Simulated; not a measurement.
# Electron–phonon coupling of W on finer and finer meshes

Tungsten (W) in the cubic space group Im3̄m, with a = 3.185 Å. Computed with PBE. λ is the coupling constant of electrons and phonons, and the mesh of the coupling is the one on which the scattering of electrons was summed.

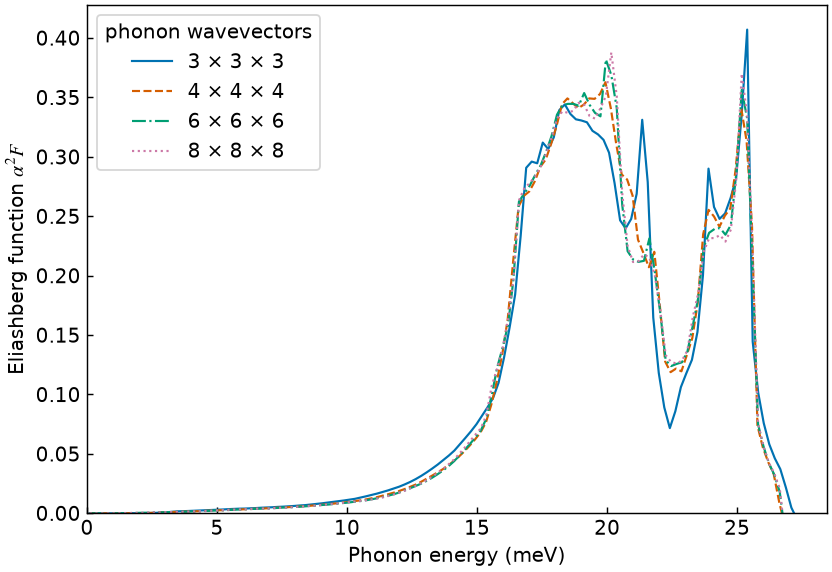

```
phonon wavevectors      k-points  mesh of the coupling      λ  resistivity at 300 K (μΩ cm)
         3 × 3 × 3     9 × 9 × 9          16 × 16 × 16  0.291                          5.89
         4 × 4 × 4  12 × 12 × 12          20 × 20 × 20  0.293                          5.75
         6 × 6 × 6  24 × 24 × 24          32 × 32 × 32  0.291                          5.58
         8 × 8 × 8  24 × 24 × 24          44 × 44 × 44  0.291                          5.57
```

From the coarsest to the finest set of meshes λ stays at 0.291; the last step changes it by 0.2 %. The table tells which of the meshes change from run to run. Halving the mesh of the coupling within the last run changes λ by 6 %, so it is settled no better than that. How far the last value still is from that of endlessly fine meshes can't be read off these runs.

Spin–orbit coupling is left out; with W in the crystal it can change these values noticeably.

Measured cost of the runs behind these results (DFPT phonons and electron-phonon coupling, PBE, W, 1 atom, cutoff 420 eV), all on 1 × NVIDIA GB200 (shared by up to 2 runs) with 16 threads of Arm Neoverse V2, shared host:

| k-mesh | q-mesh | dense mesh | wall time |
| --- | --- | --- | --- |
| 9×9×9 | 3×3×3 | 16×16×16 | 15 s |
| 12×12×12 | 4×4×4 | 20×20×20 | 24 s |
| 24×24×24 | 6×6×6 | 32×32×32 | 100 s |
| 24×24×24 | 8×8×8 | 44×44×44 | 5.2 min |
